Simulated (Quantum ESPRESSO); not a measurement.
# Structure of NbCo₂

NbCo₂, cubic, space group Fd3̄m (No. 227), with a = 6.641 Å. This is the relaxed structure, by vdW-DF in Quantum ESPRESSO.

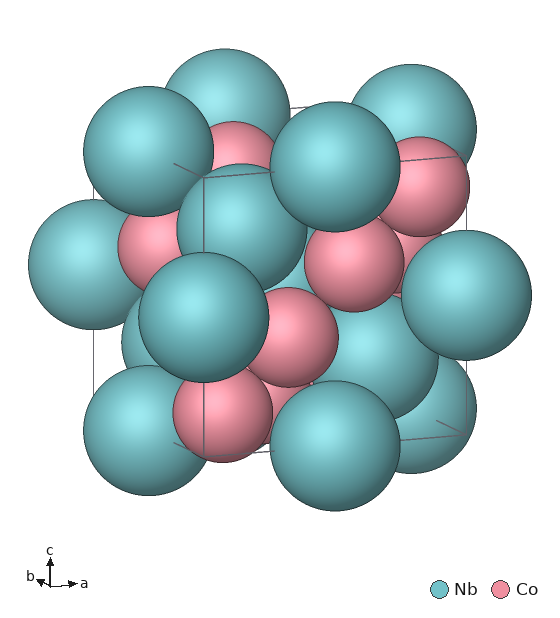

Balls are drawn so that nearest neighbours touch.

Each Nb has twelve Co and four Nb neighbours, twelve at 2.75 Å and four at 2.88 Å. Around each Co lie six Co and six Nb, at the corners of a distorted icosahedron, six at 2.35 Å and six at 2.75 Å.

With 8 formula units in a cell of 292.8 Å³ the density is 9.56 g/cm³.

Measured cost: 13 min on 4 MPI ranks of Arm Neoverse V1, shared host (Quantum ESPRESSO's pw.x, cell relaxation, vdW-DF-cx, spin-polarised, NbCo2, 6 atoms, k-mesh 6×6×6, cutoff 1306.1 eV).

[This study's Quantum ESPRESSO runs used version 7.5.]
